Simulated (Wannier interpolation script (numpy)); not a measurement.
# Anomalous Hall conductivity of GaFe₃

GaFe₃, cubic, space group Fm3̄m (No. 225), a = 5.783 Å. The ferromagnetic state has a spin moment of 6.65 μB a primitive cell. The run is a PBE calculation with spin–orbit coupling in Quantum ESPRESSO; Wannier functions (4 × 4 × 4 k-points) carry it to the 64 × 64 × 64 points of the sum, with Fermi occupations at 300 K. Moments lie along a cube edge. Positive values count along the magnetisation (the majority spins point the other way).

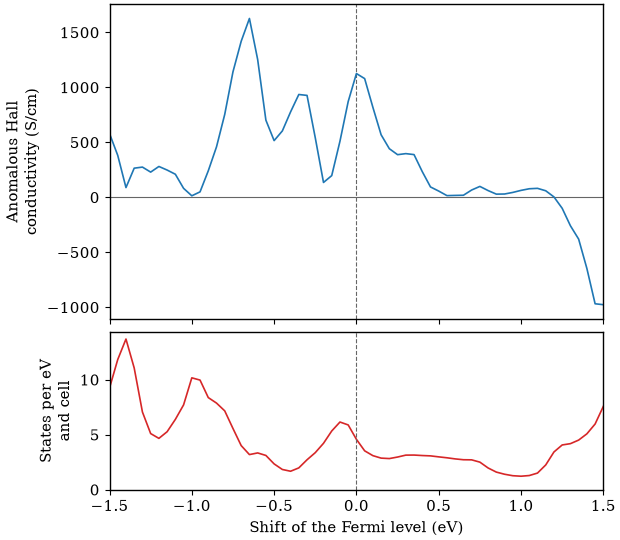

At the Fermi level the anomalous Hall conductivity is 1120 S/cm. It is sensitive to the filling: within 0.1 eV to either side it ranges from 510 to 1120 S/cm. The sign changes at about +1.20 eV. The curve lies farthest from zero at −0.65 eV, with 1630 S/cm. Other potentials or Wannier functions can move such values by a tenth or more. Small kinks in the curve can come from the finite mesh. The lower panel shows the density of states on the same axis. The bands are held fixed while the Fermi level moves. Only the intrinsic part is computed, which comes from the bands of the perfect crystal; scattering at impurities adds to it in experiment.

Wall times in the study that this comes from, which may hold more runs than are used here (PBE, spin-orbit, GaFe3, 4 atoms, cutoff 1047.6 eV), on shared hosts:

| program | run | k-mesh | hardware | wall time |
| --- | --- | --- | --- | --- |
| Quantum ESPRESSO's pw.x | SCF | 6×6×6 | 4 MPI ranks of Intel Xeon Platinum 8375C at 2.90GHz (Ice Lake) | 2.2 min |
| Quantum ESPRESSO's pw.x | states at fixed density | 4×4×4 | 4 MPI ranks of Intel Xeon Platinum 8375C at 2.90GHz (Ice Lake) | 3.9 min |
| Wannier interpolation script | sums over meshes up to 64×64×64 | 4×4×4 | 4 threads of Intel Xeon Platinum 8375C at 2.90GHz (Ice Lake) | 2.4 min |

Each time is that of one step. Some steps read the files of earlier runs, which need not all be listed here.
